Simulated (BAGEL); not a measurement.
# C4H8 (isobutene): B3LYP/6-31G(d) (density fitting with cc-pvqz-jkfit, spherical functions)

Aim: the energy change on altering one bond length of C4H8 (isobutene) at B3LYP/6-31G* (density fitting with cc-pvqz-jkfit, spherical functions), from 2 runs. 

Program for the calculation: BAGEL 1.2.2.

**What was measured.**

NIST CCCBDB quotes, for the gas: dipole moment 0.5 D.

The runs below are set against these values where they give the same quantity.

**1. The system as given**

C4H8 has 12 atoms, charge 0, and is taken as a singlet. As SMILES, `C=C(C)C`. Geometry: relaxed at PBE0-D4/def2-TZVP.

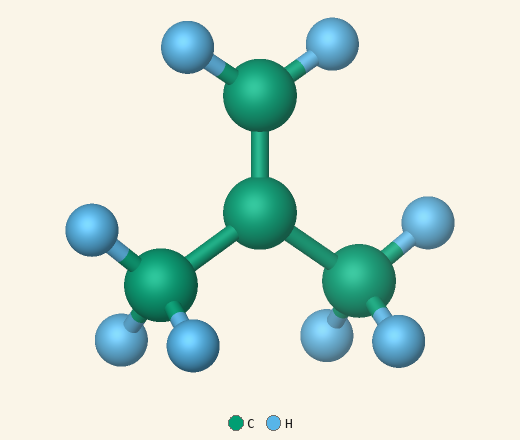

Viewed from a chosen angle; carbon teal, hydrogen blue.

**2. The energy at B3LYP/6-31G(d) (density fitting with cc-pvqz-jkfit, spherical functions)**

File dft.json:

```json
{ "bagel": [

{
  "title": "molecule",
  "basis": "6-31gs.json",
  "df_basis": "cc-pvqz-jkfit",
  "angstrom": "true",
  "geometry": [
    { "atom": "C", "xyz": [   -0.574120,    1.411480,   -0.250890 ] },
    { "atom": "C", "xyz": [   -0.080110,    0.196690,   -0.034980 ] },
    { "atom": "C", "xyz": [    0.052960,   -0.375770,    1.340390 ] },
    { "atom": "C", "xyz": [    0.379100,   -0.686080,   -1.151630 ] },
    { "atom": "H", "xyz": [   -0.665480,    1.815140,   -1.253360 ] },
    { "atom": "H", "xyz": [   -0.904100,    2.041770,    0.567700 ] },
    { "atom": "H", "xyz": [   -0.516670,   -1.306910,    1.430310 ] },
    { "atom": "H", "xyz": [   -0.299190,    0.318290,    2.104310 ] },
    { "atom": "H", "xyz": [    1.096630,   -0.627710,    1.556930 ] },
    { "atom": "H", "xyz": [   -0.178340,   -1.628870,   -1.155760 ] },
    { "atom": "H", "xyz": [    0.254300,   -0.208180,   -2.123920 ] },
    { "atom": "H", "xyz": [    1.435040,   -0.949860,   -1.029100 ] }
  ]
},
{ "title": "ks", "xc_func": "b3lyp" },
{ "title": "print", "file": "orbitals.molden", "orbitals": "true" }

]}
```

The basis set 6-31G* is read from a file made from the Basis Set Exchange's data (not shown).

The run is started by

```
$ BAGEL_NUM_THREADS=1 BAGEL dft.json > dft.out
```

The program printed:

```text
* using 1 threads per process

  ===============================================================
  ===============================================================

  *** Geometry ***

  { "atom" : "C", "xyz" : [     -1.084930,      2.667311,     -0.474113 ] },
  { "atom" : "C", "xyz" : [     -0.151386,      0.371690,     -0.066103 ] },
  { "atom" : "C", "xyz" : [      0.100080,     -0.710102,      2.532970 ] },
  { "atom" : "C", "xyz" : [      0.716395,     -1.296503,     -2.176265 ] },
  { "atom" : "H", "xyz" : [     -1.257575,      3.430117,     -2.368507 ] },
  { "atom" : "H", "xyz" : [     -1.708501,      3.858386,      1.072798 ] },
  { "atom" : "H", "xyz" : [     -0.976365,     -2.469702,      2.702894 ] },
  { "atom" : "H", "xyz" : [     -0.565387,      0.601481,      3.976570 ] },
  { "atom" : "H", "xyz" : [      2.072330,     -1.186200,      2.942171 ] },
  { "atom" : "H", "xyz" : [     -0.337014,     -3.078118,     -2.184070 ] },
  { "atom" : "H", "xyz" : [      0.480557,     -0.393403,     -4.013627 ] },
  { "atom" : "H", "xyz" : [      2.711833,     -1.794975,     -1.944717 ] },

  Number of auxiliary basis functions:      832

  Since a DF basis is specified, we compute 2- and 3-index integrals:
    o Being stored without compression. Storage requirement is 0.035 GB

  Number of basis functions:       72
  Number of electrons      :       32

    * METHOD: MOLECULE                             0.80

  *** Kohn-Sham DFT ***

    * Removing 23179 points whose weight is below 1.00e-10
    * Grid points: 155693

  === Nuclear Repulsion ===
   120.1760345125

       - DIIS with orbital gradients will be used.

  === KS iteration (b3lyp / 6-31gs.json) ===
      0       -125.16211128          0.18310446           0.43
      1       -136.30061828          0.11674413           0.41
      2       -129.67661897          0.23912874           0.42
      3       -151.71060026          0.12031871           0.41
      4       -153.97200755          0.09921047           0.41
      5       -154.93722410          0.08229195           0.41
      6       -156.85812519          0.03213721           0.41
      7       -157.03917456          0.02223519           0.41
      8       -157.22024568          0.00308214           0.41
      9       -157.22380597          0.00033573           0.41
     10       -157.22384010          0.00009250           0.41
     11       -157.22384366          0.00001321           0.41
     12       -157.22384373          0.00000385           0.41
     13       -157.22384373          0.00000037           0.40
     14       -157.22384373          0.00000016           0.44
     15       -157.22384373          0.00000001           0.41
     16       -157.22384373          0.00000001           0.41
     17       -157.22384373          0.00000000           0.42
    * SCF iteration converged.

    * Permanent dipole moment:
           (   -0.075527,     0.186020,    -0.033031) a.u.

    * METHOD: KS                                   8.44

    * METHOD: PRINT                                0.01

  ===============================================================
```

Run time: 9.6 s. Hardware: 1 thread of Arm Neoverse V1, shared host; peak memory 0.51 GiB.

**3. The distorted shape at the same level**

File dft.json:

```json
{ "bagel": [

{
  "title": "molecule",
  "basis": "6-31gs.json",
  "df_basis": "cc-pvqz-jkfit",
  "angstrom": true,
  "geometry": [
    { "atom": "C", "xyz": [   -0.711887,    1.676319,    0.084115 ] },
    { "atom": "C", "xyz": [   -0.217877,    0.461529,    0.300025 ] },
    { "atom": "C", "xyz": [   -0.084807,   -0.110931,    1.675395 ] },
    { "atom": "C", "xyz": [    0.379100,   -0.686080,   -1.151630 ] },
    { "atom": "H", "xyz": [   -0.803247,    2.079979,   -0.918355 ] },
    { "atom": "H", "xyz": [   -1.041867,    2.306609,    0.902705 ] },
    { "atom": "H", "xyz": [   -0.654437,   -1.042071,    1.765315 ] },
    { "atom": "H", "xyz": [   -0.436957,    0.583129,    2.439315 ] },
    { "atom": "H", "xyz": [    0.958863,   -0.362871,    1.891935 ] },
    { "atom": "H", "xyz": [   -0.178340,   -1.628870,   -1.155760 ] },
    { "atom": "H", "xyz": [    0.254300,   -0.208180,   -2.123920 ] },
    { "atom": "H", "xyz": [    1.435040,   -0.949860,   -1.029100 ] }
  ]
},
{
  "title": "ks",
  "xc_func": "b3lyp"
},
{
  "title": "print",
  "file": "orbitals.molden",
  "orbitals": true
}

]}
```

The basis set 6-31G* is read from a file made from the Basis Set Exchange's data (not shown).

The run is started by

```
$ BAGEL_NUM_THREADS=1 BAGEL dft.json > dft.out
```

The program printed:

```text
* using 1 threads per process

  ===============================================================
  ===============================================================

  *** Geometry ***

  { "atom" : "C", "xyz" : [     -1.345271,      3.167784,      0.158954 ] },
  { "atom" : "C", "xyz" : [     -0.411728,      0.872163,      0.566965 ] },
  { "atom" : "C", "xyz" : [     -0.160262,     -0.209629,      3.166038 ] },
  { "atom" : "C", "xyz" : [      0.716395,     -1.296503,     -2.176265 ] },
  { "atom" : "H", "xyz" : [     -1.517917,      3.930591,     -1.735439 ] },
  { "atom" : "H", "xyz" : [     -1.968843,      4.358859,      1.705865 ] },
  { "atom" : "H", "xyz" : [     -1.236707,     -1.969229,      3.335962 ] },
  { "atom" : "H", "xyz" : [     -0.825729,      1.101954,      4.609637 ] },
  { "atom" : "H", "xyz" : [      1.811988,     -0.685727,      3.575239 ] },
  { "atom" : "H", "xyz" : [     -0.337014,     -3.078118,     -2.184070 ] },
  { "atom" : "H", "xyz" : [      0.480557,     -0.393403,     -4.013627 ] },
  { "atom" : "H", "xyz" : [      2.711833,     -1.794975,     -1.944717 ] },

  Number of auxiliary basis functions:      832

  Since a DF basis is specified, we compute 2- and 3-index integrals:
    o Being stored without compression. Storage requirement is 0.035 GB

  Number of basis functions:       72
  Number of electrons      :       32

    * METHOD: MOLECULE                             0.80

  *** Kohn-Sham DFT ***

    * Removing 22134 points whose weight is below 1.00e-10
    * Grid points: 156738

  === Nuclear Repulsion ===
   112.9061560012

       - DIIS with orbital gradients will be used.

  === KS iteration (b3lyp / 6-31gs.json) ===
      0       -121.63174556          0.15934560           0.42
      1        -94.72426955          0.14291633           0.40
      2       -121.70784123          0.17146114           0.40
      3       -141.88983563          0.08628324           0.40
      4       -155.98976045          0.05145367           0.40
      5       -156.98888890          0.02098664           0.41
      6       -157.10974243          0.01325486           0.40
      7       -157.16259572          0.00464560           0.40
      8       -157.16446138          0.00431560           0.41
      9       -157.17191400          0.00159794           0.40
     10       -157.17279174          0.00057643           0.41
     11       -157.17292640          0.00007141           0.41
     12       -157.17292796          0.00000530           0.40
     13       -157.17292796          0.00000646           0.41
     14       -157.17292797          0.00000121           0.41
     15       -157.17292797          0.00000035           0.40
     16       -157.17292797          0.00000010           0.41
     17       -157.17292797          0.00000002           0.41
     18       -157.17292797          0.00000001           0.41
    * SCF iteration converged.

    * Permanent dipole moment:
           (   -0.059990,     0.154811,    -0.063742) a.u.

    * METHOD: KS                                   8.73

    * METHOD: PRINT                                0.01

  ===============================================================
```

Wall time 9.9 s (1 thread of Arm Neoverse V1, shared host); peak memory 0.52 GiB.

**4. What came out**

At B3LYP/6-31G* (density fitting with cc-pvqz-jkfit, spherical functions):

| quantity | value |
| --- | --- |
| first shape: total energy | -157.22384 Eh |
| first shape: dipole moment | 0.52 D |
| first shape: HOMO energy | -6.52 eV |
| first shape: LUMO energy | 0.90 eV |
| first shape: HOMO–LUMO gap | 7.43 eV |
| distorted shape: total energy | -157.17293 Eh |
| distorted shape: dipole moment | 0.45 D |
| distorted shape: HOMO energy | -6.71 eV |
| distorted shape: LUMO energy | 0.93 eV |
| distorted shape: HOMO–LUMO gap | 7.64 eV |
| energy change with the C2–C4 bond stretched from 1.496 to 1.944 Å | 1.385 eV |

With the C2–C4 bond stretched from 1.496 to 1.944 Å the energy rises by 1.39 eV (134 kJ/mol). The first shape isn't relaxed at this level, so the change isn't measured from a minimum. The measured dipole moment is 0.50 D (NIST CCCBDB); the computed value is 0.02 D (3 %) too high.
